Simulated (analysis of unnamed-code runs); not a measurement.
# A hopping polaron: hole on Br in LaBr₃

In LaBr₃ (P6₃/m) one electron was removed, and the hole traps itself on a Br atom with the lattice distorted round it. The picture follows the energy (PBEsol+U, 72 atoms) while all atoms move in a straight line from the structure with the hole on one atom to that with it on another, 4.5 Å away, keeping the lowest state found at each point.

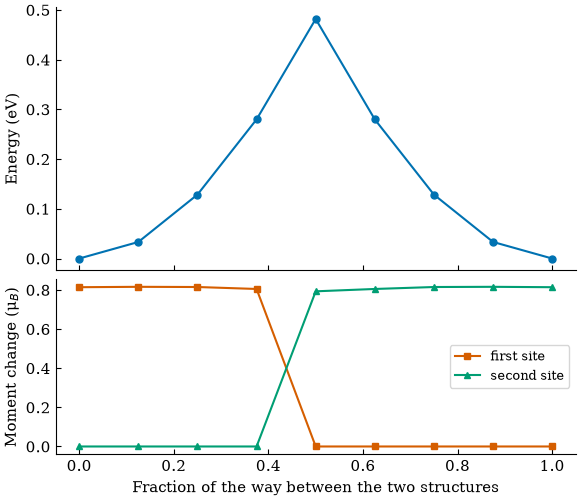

The energy rises to about 0.48 eV, where the state with the hole on the first atom crosses that with it on the second, 0.50 of the way along, and both ends are alike. At the start the hole sits on the first Br atom, whose moment differs from that in the host by 0.81 μB; at the end it sits on the second. The straight line between the structures isn't the lowest path, and only a few of its points were run, so this is a rough figure for the barrier. Both the trapping and the barrier depend on the U that was chosen. A hole shared by two neighbouring anions wasn't compared. The host's structure is taken as given; whether LaBr₃ has it at room conditions isn't tested.

Unless a measurement is named, the values are calculated.

Measured cost of this study's runs, whether or not they are used above (LaBr3, 72 atoms, k-mesh 1×1×1, cutoff 420 eV), all on 4 threads of Arm Neoverse V2, shared host:

| run | level | charge | runs | wall time |
| --- | --- | --- | --- | --- |
| relaxation of atoms | PBEsol+U | 0 | 1 | 1.7 min |
| relaxation of atoms | PBEsol+U, spin-polarised | +1 | 2 | 9.8 to 11 min each |
| SCF, from a saved state | PBEsol+U, spin-polarised | +1 | 10 | 74 s to 2.2 min each |
| SCF | PBEsol+U, spin-polarised | +1 | 1 | 2.1 min |

Each time is that of one step. Some steps read the files of earlier runs, which need not all be listed here.
